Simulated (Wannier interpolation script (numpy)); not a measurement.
# How IrPt turns charge current into spin current

IrPt, trigonal, space group R3̄m (No. 166), a = 2.785 Å and c = 13.499 Å. Bands with spin–orbit coupling from PBE in the unnamed code were turned into Wannier functions on 6 × 6 × 6 k-points and interpolated to 54 × 54 × 54 for the sum, with Fermi occupations at 300 K. σ^z_xy is the flow along x of spin along z, driven by a field along y. Values are in (ħ/e) S/cm and double in the other common unit, ħ/2e. Here x lies along a and z along c.

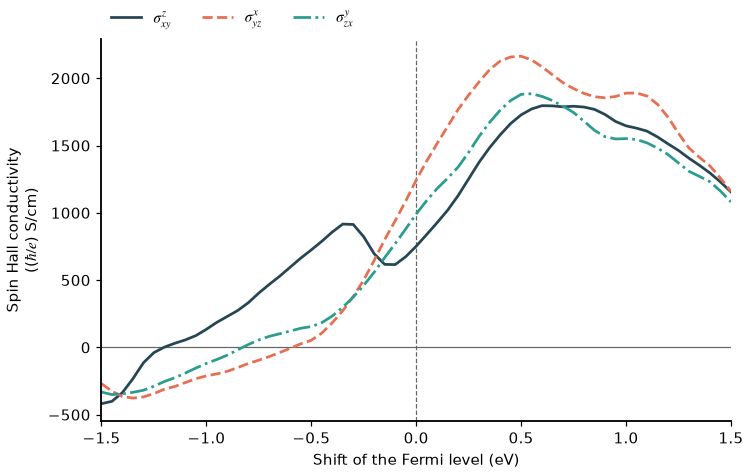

At the Fermi level the component σ^z_xy is 752 (ħ/e) S/cm. A shift by up to 0.1 eV either way takes it anywhere between 615 and 927 (ħ/e) S/cm. σ^z_xy changes sign at about −1.20 eV. σ^z_xy lies farthest from zero at +0.60 eV, with 1800 (ħ/e) S/cm. Other potentials or Wannier functions can move such values by a tenth or more. The other components shown are σ^x_yz = 1240 and σ^y_zx = 991 (ħ/e) S/cm at the Fermi level, so the response depends on how spin and current lie to the crystal axes. The shift moves the filling alone; the bands stay those of the pure crystal. What impurities add to the effect isn't part of this sum. The run says nothing on whether this crystal structure is the stable one.

Values given without a source come from calculations.

Measured cost: 2 min on 4 threads of Intel Xeon Platinum 8488C (Sapphire Rapids), shared host (Wannier interpolation script, sums over meshes up to 54×54×54, PBE, spin-orbit, IrPt, 2 atoms, k-mesh 6×6×6, cutoff 420 eV). The earlier runs whose files it reads are not counted.
